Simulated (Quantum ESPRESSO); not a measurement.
# Counting the atoms in a cell of SnSb

SnSb (space group Fm3̄m, No. 225); a = 6.109 Å. The picture shows the structure after relaxing cell and atoms with vdW-DF in Quantum ESPRESSO.

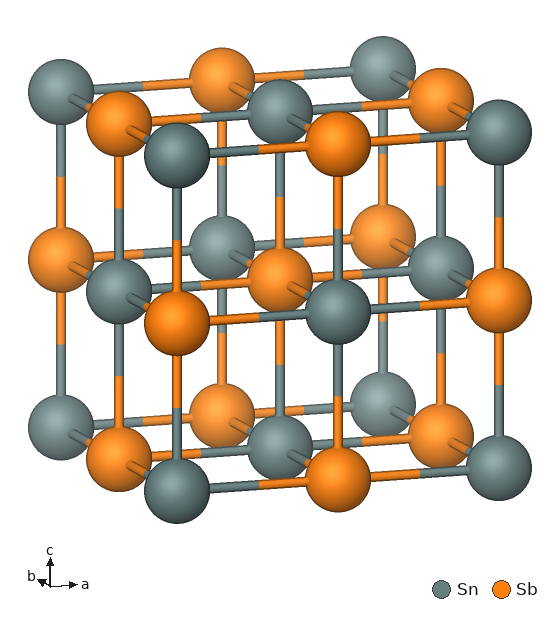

An atom on a face belongs half to this cell, one on an edge a quarter and one at a corner an eighth, since the neighbouring cells share it. That gives:

| element | place | drawn | share of each | atoms |
| --- | --- | --- | --- | --- |
| Sn | at a corner | 8 | 1/8 | 1 |
| Sn | on a face | 6 | 1/2 | 3 |
| Sb | on an edge | 12 | 1/4 | 3 |
| Sb | inside | 1 | 1 | 1 |

So the cell holds 4 Sn and 4 Sb, which is four formula units of SnSb.

Its volume is 228.00 Å³ and the atoms in it weigh 961.88 u, so the density is 961.88 × 1.6605 / 228.00 = 7.01 g/cm³.

Run time: 85 s on 4 MPI ranks of Arm Neoverse V1, shared host (Quantum ESPRESSO's pw.x, cell relaxation, vdW-DF-cx, SnSb, 2 atoms, k-mesh 8×8×8, cutoff 1088.5 eV).

[This study's Quantum ESPRESSO runs used version 7.5.]
